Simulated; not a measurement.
## GaSb$_{3}$: single-point calculation

- system: GaSb$_{3}$ (Fm-3m, 4 atoms in the cell)
- method: DFT r2SCAN, scalar-relativistic, plane waves, PAW, no spin polarisation

The structure derives from a Materials Project entry. It belongs to a series of runs on one base structure; here: structure listed in a database for this formula (Fm-3m, No. 225).

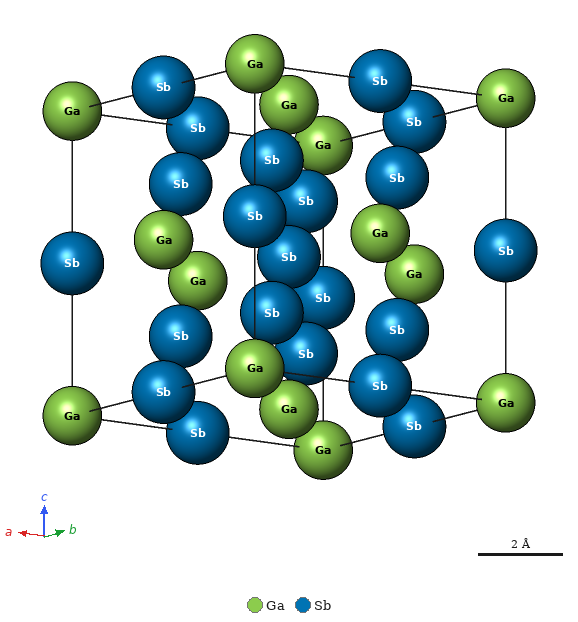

The structure as given in the input (spheres-only view of the cell 4 times as large as that of the calculation, set on its symmetry axes, seen at an oblique angle). An atom can appear more than once, as a periodic image.

Key numbers:

- outcome: converged
- space group (tolerance 0.01 Å): Fm-3m (225)
- electrons treated: 58
- free energy: −23286.0527 eV
- Fermi energy: 10.611 eV
- gap on the k-point mesh: none (metallic)
- pressure: −3.30 GPa
- largest force (length of the vector): under 0.001 eV/Å
- hardware: 1 thread of Arm Neoverse N1, 24 GiB of memory available, shared host
- wall time: 12 s
- peak memory: 0.61 GiB

Input file:
```yaml
crystal:
  lattice:
    - [0.0, 3.730595, 3.730595]
    - [3.730595, 0.0, 3.730595]
    - [3.730595, 3.730595, 0.0]
  atoms:
    - { symbol: Ga, position: [0.0, 0.0, 0.0] }
    - { symbol: Sb, position: [0.25, 0.25, 0.25] }
    - { symbol: Sb, position: [0.75, 0.75, 0.75] }
    - { symbol: Sb, position: [0.5, 0.5, 0.5] }
basis:
  ecutwfc: 500
kpoints:
  mp_grid: { grid: [4, 4, 4] }
hamiltonian:
  xc: r2scan
scf:
  occupations: { method: gaussian, width: 0.1 }
  lower_state_search: "off"
output:
  forces: true
  stress: true
  eigenvalues: true
```

Launched with:
```bash
dft run input.yaml --threads 1 --pin off --max-ram 3072MiB --backend cpu --events-out ev --progress --plain --runs-dir out
```

Output:
```
Engine: dft, aarch64-unknown-linux-gnu
Pseudopotentials: kind: paw
Pseudopotential: Ga, paw, valence charge 13, recommended cutoff 500 eV (meta_gga), Ga.paw
Pseudopotential: Sb, paw, valence charge 15, recommended cutoff 500 eV (meta_gga), Sb.paw
Functional definition: r2SCAN
  parameter k0 = 0.174
  parameter k1 = 0.065
  parameter a1 = 4.9479
  exchange = r2scan_x(k0 = k0, k1 = k1, a1 = a1)
  correlation = r2scan_c
Crystal: 4 atoms, lattice volume = 103.840 Å³
Basis set: ecut = 500 eV, 2685 PW (Γ), exchange–correlation on 160×160×160 points (64 copies of the dense FFT grid, shifted against one another)
Bands: 35, of which v1, the nominal top of the filled ones, is band 29 counted from 1 (28 counted from 0)
Symmetry: 48 space group operations
Space group: Fm-3m (ITA 225), of the structure as read, at distance tolerance 4.7e-5 Å
k-points: 8 of 64
Non-local potential: Ga, projectors of the file, l = 0: 2, l = 1: 2, l = 2: 3, l = 3: 1
Non-local potential: Sb, projectors of the file, l = 0: 2, l = 1: 2, l = 2: 2, l = 3: 2
PAW form: soft (Blöchl's): semilocal exchange-correlation on the pseudo side does not see the compensation charge
PAW frozen core: Ga, regenerated for the run's functional (the file was generated under x = pbe(κ = 0.804, μ = 0.2195149727645171), c = pbe(β = 0.06672455060314922))
PAW frozen core: Sb, regenerated for the run's functional (the file was generated under x = pbe(κ = 0.804, μ = 0.2195149727645171), c = pbe(β = 0.06672455060314922))
PAW one-centre angular grid: Ga, 590 points (default); XC on 160 Gauss nodes
PAW one-centre angular grid: Sb, 590 points (default); XC on 160 Gauss nodes
Initial density: superposition of atomic densities (neutral atoms: chi_scale 0, normalization atom), corrected by the library's trained network
Initial wavefunctions: pseudopotential atomic-orbital guess
Functional: x = r2scan, c = r2scan; τ floored in thin density (d = 2e-4 eV/Å³)
SCF iter   1: F=-23286.039834 eV  HF=-23286.018916 eV  |F-HF|=2.09e-2  |Δ(HF+E_count)|=         —  Δρ=7.87e-3  dr2=2.59e-2  dr2_τ=8.96e-4  ethr=1.77e-3  ⟨swp⟩=8.5  Hψ=1235  notcnv=0
preconditioner: auto → Kerker (q_TF=auto, 2.476 Å⁻¹)  [metal: Δε(μ)=0.037 eV  Ē_g=11.574 eV  σ=0.100 eV  W_gap=0.21  n_scr=26 (ndim 8)  ℏωp=19.3 eV  f_vac=0.000  D(μ)=7.61/eV (n_scr^D=64)]
SCF iter   2: F=-23286.050976 eV  HF=-23286.049299 eV  |F-HF|=1.68e-3  |Δ(HF+E_count)|=   3.04e-2  Δρ=3.88e-3  dr2=7.17e-3  dr2_τ=1.08e-4  ethr=4.46e-5  ⟨swp⟩=2.0  Hψ=528  notcnv=0  defer=8
SCF iter   3: F=-23286.051844 eV  HF=-23286.052222 eV  |F-HF|=3.78e-4  |Δ(HF+E_count)|=   2.92e-3  Δρ=1.94e-3  dr2=1.89e-3  dr2_τ=3.89e-5  ethr=1.24e-5  ⟨swp⟩=2.0  Hψ=417  notcnv=0  defer=8
SCF iter   4: F=-23286.052658 eV  HF=-23286.052582 eV  |F-HF|=7.68e-5  |Δ(HF+E_count)|=   3.59e-4  Δρ=3.35e-4  dr2=1.13e-4  dr2_τ=1.67e-6  ethr=3.25e-6  ⟨swp⟩=2.0  Hψ=421  notcnv=0  defer=8
SCF iter   5: F=-23286.052686 eV  HF=-23286.052675 eV  |F-HF|=1.03e-5  |Δ(HF+E_count)|=   9.38e-5  Δρ=1.20e-4  dr2=1.27e-5  dr2_τ=4.51e-7  ethr=1.95e-7  ⟨swp⟩=2.0  Hψ=381  notcnv=0  defer=8
SCF iter   6: F=-23286.052691 eV  HF=-23286.052690 eV  |F-HF|=1.09e-6  |Δ(HF+E_count)|=   1.45e-5  Δρ=2.66e-5  dr2=6.56e-7  dr2_τ=9.58e-9  ethr=2.19e-8  ⟨swp⟩=2.2  Hψ=498  notcnv=0  defer=8
SCF iter   7: F=-23286.052691 eV  HF=-23286.052691 eV  |F-HF|=1.70e-7  |Δ(HF+E_count)|=   1.23e-6  Δρ=1.23e-5  dr2=1.45e-7  dr2_τ=1.43e-9  ethr=1.72e-10  ⟨swp⟩=8.9  Hψ=1292  notcnv=0
SCF iter   8: F=-23286.052691 eV  HF=-23286.052691 eV  |F-HF|=1.42e-8  |Δ(HF+E_count)|=   2.02e-7  Δρ=3.53e-6  dr2=1.53e-8  dr2_τ=1.63e-10  ethr=1.72e-10  ⟨swp⟩=5.0  Hψ=902  notcnv=0
SCF 1 converged in 8 iterations: F = -23286.052691 eV  dr2 = 1.53e-8
  greatest PAW one-centre occupation: 0.994 electrons in one spin orbital (limit 2), on the Ga atom at site 0 (counted from 0), in its partial waves of l = 2
```

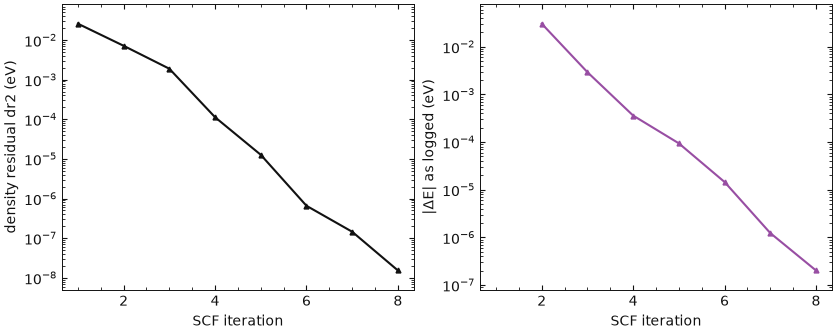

Convergence of the self-consistent field: density residual dr2 and size of the energy change against the SCF iteration. The residual falls at every step.

```
SCF converged after 8 iterations
Free energy (F): -23286.052691 eV
Harris-Foulkes:  -23286.052691 eV  (|F-HF|=1.42e-8)
Internal energy: -23286.010364 eV  (E = F + TS)
E sigma→0 (E₀):  -23286.031528 eV
Entropy (-TS):   -0.042328 eV (-10.582 meV/atom)
Fermi energy:    10.611210 eV
--- Per-component energies (eV) ---
  E_band       = -538.453607
  E_kinetic    = 728.538439
  E_local      = -6224.601674  (includes V_loc(G=0)·N_el)
  E_nonlocal   = 1511.824720
  E_hartree    = 2861.593489
  E_xc         = -442.070622
  E_vxc        = -365.143207  (∫ρ·V_xc dr)
  E_paw        = -15804.722306  (= ΣΔE_a)
  E_vpaw       = -1936.442189  (= ΣTr[D̂ρ^β])
  E_aug_tail   = -0.000041  (compensation charges beyond the density's cutoff)
  E_vtau       = 24.189505  (kinetic-family band-sum trace: ∫τ·v_τ [+ j·A + Jᵃ·Aᵃ] dr)
  E_ewald      = -5917.437409
  E_core_change = 0.865041  (= ΣΔE_core)
  E_smearing   = -0.042328  (= −TS)
  E_closure    = 0.000000  (closes the sum)
  Σ components = -23286.052691   (vs F -23286.052691, Δ=0.00e0)
--- Forces (eV/Å), atoms counted from 1 ---
  atom   1  Ga    -0.00000000     0.00000000     0.00000000
  atom   2  Sb     0.00000000     0.00000000     0.00000000
  atom   3  Sb    -0.00000000    -0.00000000     0.00000000
  atom   4  Sb     0.00000000    -0.00000000    -0.00000000
  max |Σ_I F_I| component: 2.31e-18 eV/Å
--- Stress (GPa, compression-positive) ---
       -3.303681       0.000000      -0.000000
        0.000000      -3.303681       0.000000
       -0.000000       0.000000      -3.303681
  P = ⅓ Tr σ = -3.3037 GPa (-33.037 kbar)
--- Band table (eV; the first three rows and the last of 8) ---
  k-point 0: bands = ["-19.6546", "-19.6546", "-19.6546", "-19.6454", "-19.6454", "-19.4810", "-19.4810", "-19.4782", "-19.4782", "-19.4782", "-19.4516", "-19.4516", "-19.4516", "-19.4485", "-19.4485", "-4.8106", "-4.8106", "-4.8106", "-4.7965", "-4.7965", "-2.4536", "2.6950", "3.8409", "7.5303", "7.8936", "7.8936", "7.8936", "8.0448", "8.0448", "8.0448", "9.8352", "9.8352", "9.8352", "14.4732", "14.4732"]
  k-point 1: bands = ["-19.6569", "-19.6569", "-19.6531", "-19.6432", "-19.6432", "-19.4781", "-19.4781", "-19.4740", "-19.4740", "-19.4709", "-19.4606", "-19.4555", "-19.4555", "-19.4510", "-19.4510", "-4.8134", "-4.8094", "-4.8094", "-4.7968", "-4.7968", "-1.9494", "1.8209", "3.0719", "6.0322", "7.0613", "7.0613", "7.7265", "8.3528", "8.3528", "10.5434", "10.5434", "11.3302", "12.7284", "14.7527", "16.1923"]
  k-point 2: bands = ["-19.6592", "-19.6592", "-19.6510", "-19.6410", "-19.6410", "-19.4707", "-19.4707", "-19.4705", "-19.4680", "-19.4680", "-19.4662", "-19.4662", "-19.4634", "-19.4532", "-19.4532", "-4.8166", "-4.8084", "-4.8084", "-4.7970", "-4.7970", "-0.8244", "0.0855", "2.7737", "5.2645", "6.8395", "6.8395", "7.8511", "7.8511", "10.2060", "10.6015", "12.7841", "12.7841", "13.7714", "13.7714", "14.5344"]
  k-point 7: bands = ["-19.6613", "-19.6544", "-19.6544", "-19.6411", "-19.6395", "-19.4782", "-19.4782", "-19.4748", "-19.4727", "-19.4662", "-19.4598", "-19.4598", "-19.4568", "-19.4568", "-19.4471", "-4.8132", "-4.8132", "-4.8057", "-4.7999", "-4.7967", "0.3767", "0.6112", "0.6112", "3.2696", "7.4806", "7.4806", "7.9840", "8.1167", "11.9951", "12.1215", "12.8419", "12.8419", "14.1720", "14.8498", "14.8498"]
```

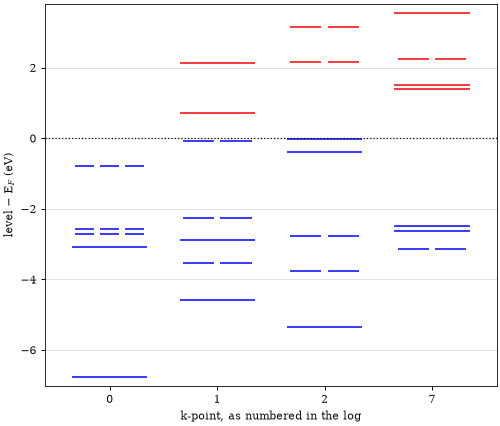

Kohn–Sham levels near the Fermi level (dotted) at the few k-points that the log prints; levels within 0.02 eV of each other stand side by side. The system is metallic on the full mesh.
